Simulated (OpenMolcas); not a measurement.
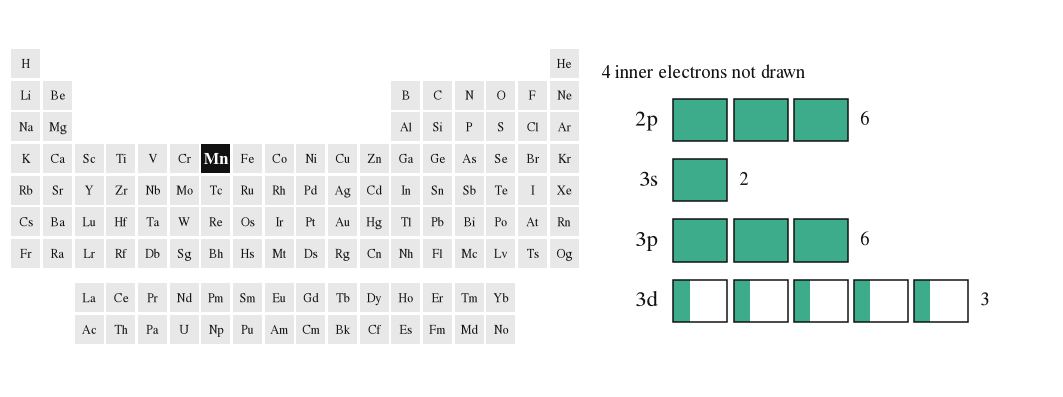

*Left, the place of manganese in the periodic table; right, the outer shells of the leading configuration of the lowest level: a box for each of the 2l + 1 orbitals, shaded by the share of the shell that is filled, with the electron count at the right.*

Multiconfigurational calculation for Mn⁴⁺ (part 1 of 2)

Mn⁴⁺, among 6 point charges of −1.43 e at 1.86 Å, trigonal prism (D3h), axial distortion 0.96, whose field is part of the energies. Computed at this level: state-averaged CASSCF, active space 3 electrons in the shell 3d, basis ANO-RCC-VDZP, DKH2 scalar Hamiltonian, spin-orbit coupling by RASSI with atomic mean-field integrals (OpenMolcas).

## Input file
```
&GATEWAY
Coord
1

Mn 0.0 0.0 0.0
Basis=ANO-RCC-VDZP
Group=NoSym
NoMove
AngMom=0.0 0.0 0.0
AMFI
XField
6 Angstrom 0
1.363325 0.000000 1.265284 -1.430000
-0.681663 1.180674 1.265284 -1.430000
-0.681663 -1.180674 1.265284 -1.430000
1.363325 0.000000 -1.265284 -1.430000
-0.681663 1.180674 -1.265284 -1.430000
-0.681663 -1.180674 -1.265284 -1.430000
&SEWARD
&RASSCF
FileOrb=start.orb
Symmetry=1
Spin=4
nActEl=3 0 0
Inactive=9
Ras2=5
CIRoot=10 10 1
SDav=10
CIMx=300
Iter=120 100
PrWF=0.3
OrbListing=Nothing
MaxOrb=0
>>> COPY $Project.JobIph JOB001
&RASSCF
FileOrb=start.orb
Symmetry=1
Spin=2
nActEl=3 0 0
Inactive=9
Ras2=5
CIRoot=40 40 1
SDav=40
CIMx=300
Iter=120 100
PrWF=0.3
OrbListing=Nothing
MaxOrb=0
>>> COPY $Project.JobIph JOB002
&RASSI
NrOfJobIphs=2 10 40
1 2 3 4 5 6 7 8 9 10
1 2 3 4 5 6 7 8 9 10 11 12 13 14 15 16 17 18 19 20 21 22 23 24 25 26 27
28 29 30 31 32 33 34 35 36 37 38 39 40
IphNames
JOB001
JOB002
EJob
SpinOrbit
DIPRint=1.0
SOCoupling=1000.0
Subsets=2
Property=9
'ANGMOM' 1 'ANGMOM' 2 'ANGMOM' 3 'MLTPL  1' 1 'MLTPL  1' 2 'MLTPL  1' 3
'AMFI' 1 'AMFI' 2 'AMFI' 3
SOProperty=3
'ANGMOM' 1 'ANGMOM' 2 'ANGMOM' 3
```

The file start.orb holds starting orbitals from an earlier step. A driver script formed the levels outside the program, from RASSI's spin-orbit matrix and the active-space energies, averaged over the components of each term or state.

Command:
```bash
OMP_NUM_THREADS=1 MOLCAS_MEM=1689 MOLCAS_PROJECT=a pymolcas a.inp > a.log  # once for each step of the input, in one work folder
```

## The program's output (extracts)
```
--- SEWARD ---
Basis set label: MN.ANO-RCC...5S4P2D1F.

      Electronic valence basis set:
      ------------------
      Associated Effective Charge  25.000000 au
      Associated Actual Charge     25.000000 au
      Nuclear Model: Point charge

      Shell  nPrim  nBasis  Cartesian Spherical Contaminant
         s      21       5        X
         p      15       4        X
         d      10       2                 X
         f       6       1                 X
                  Relativistic Douglas-Kroll-Hess integrals:
                    - DKH order of Hamiltonian: 2
                    - DKH order of Properties : 0
                  Atomic mean-field integrals
--- RASSCF ---
Wave function specifications:
      -----------------------------

      Number of closed shell electrons          18
      Number of electrons in active shells       3
      Max number of holes in RAS1 space          0
      Max nr of electrons in RAS3 space          0
      Number of inactive orbitals                9
      Number of active orbitals                  5
      Number of secondary orbitals              20
      Spin quantum number                      1.5
      State symmetry                             1
Orbital specifications:
      -----------------------

      Symmetry species                           1
                                                 a
      Frozen orbitals                            0
      Inactive orbitals                          9
      Active orbitals                            5
      RAS1 orbitals                              0
      RAS2 orbitals                              5
      RAS3 orbitals                              0
      Secondary orbitals                        20
      Deleted orbitals                           0
      Number of basis functions                 34
      Number of CSFs                            10
      Number of root(s) required                10
      Iter CI   SX   CI       RASSCF       Energy    max ROT     max BLB   max BLB  Level Ln srch  Step   QN
          iter iter root      energy       change     param      element    value   shift minimum  type update
 Nr of preliminary CI iterations:   1
      Total energies have been shifted. Add                -1000.00 au
        1   1    7    0  -162.88439362    0.00E+00   2.38E-01*   9  22 1 -6.09E-01*  0.00   0.00    SX    NO
        2   1    7    0  -163.27624343   -3.92E-01* -4.22E-02    8  21 1  2.11E-01*  0.00   0.00    SX    NO
        3   1    6    0  -163.28933131   -1.31E-02* -2.81E-02    9  22 1 -4.48E-02*  0.00   0.00    SX    NO
        4   1    6    0  -163.29128144   -1.95E-03*  1.24E-02    8  21 1  2.39E-02*  0.00   0.00    SX    NO
        5   1    6    0  -163.29167224   -3.91E-04*  4.97E-03    9  22 1 -1.08E-02*  0.00   0.67    QN   YES
        6   1    5    0  -163.29180260   -1.30E-04*  1.31E-03    9  22 1 -4.86E-04*  0.00   1.01    QN   YES
        7   1    5    0  -163.29180296   -3.59E-07*  5.63E-04   12  16 1 -3.92E-04*  0.00   0.57    LS   YES
        8   1    4    0  -163.29180345   -4.91E-07* -5.00E-05    9  22 1 -4.29E-05   0.00   1.00    QN   YES
        9   1    4    0  -163.29180346   -9.15E-09  -2.55E-05   10  18 1  1.42E-05   0.00   0.84    QN   YES
      Convergence after  9 iterations
       10   1    4    0  -163.29180346   -7.95E-10  -2.55E-05    7  14 1  2.66E-06   0.00   0.84    QN   YES
      Natural orbitals and occupation numbers for root  1
      sym 1:   0.900853   0.099147   1.000000   0.099147   0.900853
      Natural orbitals and occupation numbers for root  2
      sym 1:   1.000000   0.249155   0.249155   0.750845   0.750845
      Natural orbitals and occupation numbers for root  3
      sym 1:   1.000000   0.750846   0.249154   0.249154   0.750846
::    RASSCF root number  1 Total energy:  -1163.33168580
::    RASSCF root number  2 Total energy:  -1163.32449338
::    RASSCF root number  3 Total energy:  -1163.32449338
::    RASSCF root number  4 Total energy:  -1163.31606753
::    RASSCF root number  5 Total energy:  -1163.31605765
::    RASSCF root number  6 Total energy:  -1163.31284327
::    RASSCF root number  7 Total energy:  -1163.31284327
::    RASSCF root number  8 Total energy:  -1163.23496903
::    RASSCF root number  9 Total energy:  -1163.23496900
::    RASSCF root number 10 Total energy:  -1163.20961225
--- RASSCF ---
Wave function specifications:
      -----------------------------

      Number of closed shell electrons          18
      Number of electrons in active shells       3
      Max number of holes in RAS1 space          0
      Max nr of electrons in RAS3 space          0
      Number of inactive orbitals                9
      Number of active orbitals                  5
      Number of secondary orbitals              20
      Spin quantum number                      0.5
      State symmetry                             1
Orbital specifications:
      -----------------------

      Symmetry species                           1
                                                 a
      Frozen orbitals                            0
      Inactive orbitals                          9
      Active orbitals                            5
      RAS1 orbitals                              0
      RAS2 orbitals                              5
      RAS3 orbitals                              0
      Secondary orbitals                        20
      Deleted orbitals                           0
      Number of basis functions                 34
      Number of CSFs                            40
      Number of root(s) required                40
      Iter CI   SX   CI       RASSCF       Energy    max ROT     max BLB   max BLB  Level Ln srch  Step   QN
          iter iter root      energy       change     param      element    value   shift minimum  type update
 Nr of preliminary CI iterations:   1
      Total energies have been shifted. Add                -1000.00 au
        1   1    6    0  -163.15845813    0.00E+00  -1.52E-02   12  25 1 -1.20E-02*  0.00   0.00    SX    NO
        2   1    6    0  -163.15911841   -6.60E-04* -4.62E-03    9  22 1 -1.19E-02*  0.00   0.00    SX    NO
        3   1    5    0  -163.15919853   -8.01E-05* -2.28E-03    9  22 1  4.69E-03*  0.00   0.00    SX    NO
        4   1    5    0  -163.15921508   -1.66E-05*  1.16E-03    7  21 1 -2.20E-03*  0.00   0.00    SX    NO
        5   1    5    0  -163.15921874   -3.66E-06*  5.08E-04    7  21 1  1.02E-03*  0.00   0.67    QN   YES
        6   1    4    0  -163.15921988   -1.14E-06* -8.86E-05   12  16 1 -3.35E-05   0.00   0.99    QN   YES
        7   1    4    0  -163.15921988   -2.50E-09  -3.34E-05   12  16 1  2.01E-05   0.00   0.62    QN   YES
      Convergence after  7 iterations
        8   1    4    0  -163.15921988   -1.58E-09  -3.34E-05   10  17 1  2.38E-07   0.00   0.62    QN   YES
      Natural orbitals and occupation numbers for root  1
      sym 1:   0.891540   0.217014   0.783081   0.891541   0.216824
      Natural orbitals and occupation numbers for root  2
      sym 1:   0.891540   0.216824   0.783081   0.891540   0.217014
      Natural orbitals and occupation numbers for root  3
      sym 1:   0.714916   0.500000   0.500000   0.714916   0.570168
::    RASSCF root number  1 Total energy:  -1163.23585799
::    RASSCF root number  2 Total energy:  -1163.23585799
::    RASSCF root number  3 Total energy:  -1163.23042638
::    RASSCF root number  4 Total energy:  -1163.23039627
::    RASSCF root number  5 Total energy:  -1163.22709871
::    RASSCF root number  6 Total energy:  -1163.22709871
::    RASSCF root number  7 Total energy:  -1163.22523825
::    RASSCF root number  8 Total energy:  -1163.22392274
::    RASSCF root number  9 Total energy:  -1163.22392273
::    RASSCF root number 10 Total energy:  -1163.21195339
::    RASSCF root number 11 Total energy:  -1163.21195339
::    RASSCF root number 12 Total energy:  -1163.20591332
::    RASSCF root number 13 Total energy:  -1163.20097021
::    RASSCF root number 14 Total energy:  -1163.20097020
::    RASSCF root number 15 Total energy:  -1163.19915114
::    RASSCF root number 16 Total energy:  -1163.19915114
::    RASSCF root number 17 Total energy:  -1163.19615467
::    RASSCF root number 18 Total energy:  -1163.19615283
::    RASSCF root number 19 Total energy:  -1163.19158602
::    RASSCF root number 20 Total energy:  -1163.19158602
::    RASSCF root number 21 Total energy:  -1163.19025562
::    RASSCF root number 22 Total energy:  -1163.18860203
::    RASSCF root number 23 Total energy:  -1163.18860202
::    RASSCF root number 24 Total energy:  -1163.18317732
::    RASSCF root number 25 Total energy:  -1163.17978801
::    RASSCF root number 26 Total energy:  -1163.17978799
::    RASSCF root number 27 Total energy:  -1163.17952706
::    RASSCF root number 28 Total energy:  -1163.17952706
::    RASSCF root number 29 Total energy:  -1163.11198706
::    RASSCF root number 30 Total energy:  -1163.11196453
```

(Continued in part 2.) Outcome of the run: converged.

Time and hardware: the OpenMolcas run behind this took 8.8 s on one thread of Arm Neoverse V2. The host was shared, so the time is rough.
